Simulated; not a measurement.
# Electronic density of states of CsBr

CsBr, cubic, space group Pm3̄m (No. 221), with a = 4.286 Å. Calculated with the LDA functional (a plane-wave cutoff of 420 eV and 6 × 6 × 6 k-points); the density of states was taken on 10 × 10 × 10 k-points. The curves are smoothed (Gaussian, σ = 0.1 eV). Zero is the top of the valence band. Much of the empty weight without a curve is what the projection leaves unassigned; part of that should be Cs 5d, which it lacks.

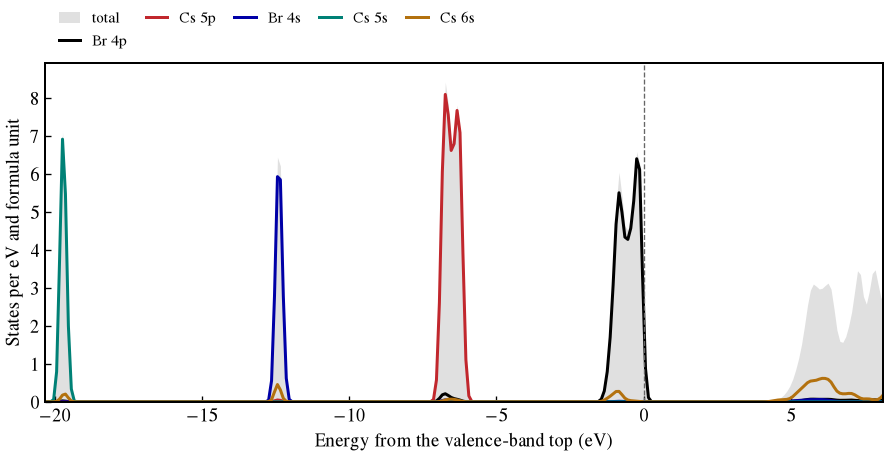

At the top of the valence band, within 1 eV of its edge, the states are almost purely Br 4p (95 %). The gap is 4.1 eV wide. The tallest filled peak in the plot stands near −6.7 eV and is nearly all Cs 5p (96 %).

LDA as a rule gives too small a gap. Spin–orbit coupling is left out; it splits the Cs 5p level in two, over 1 eV apart.

Measured cost: 1.4 s on 4 threads of Intel Xeon Platinum 8581C at 2.10GHz (Emerald Rapids), shared host (SCF, bands and DOS, LDA, CsBr, 2 atoms, k-mesh 6×6×6, cutoff 420 eV, dense mesh 10×10×10).
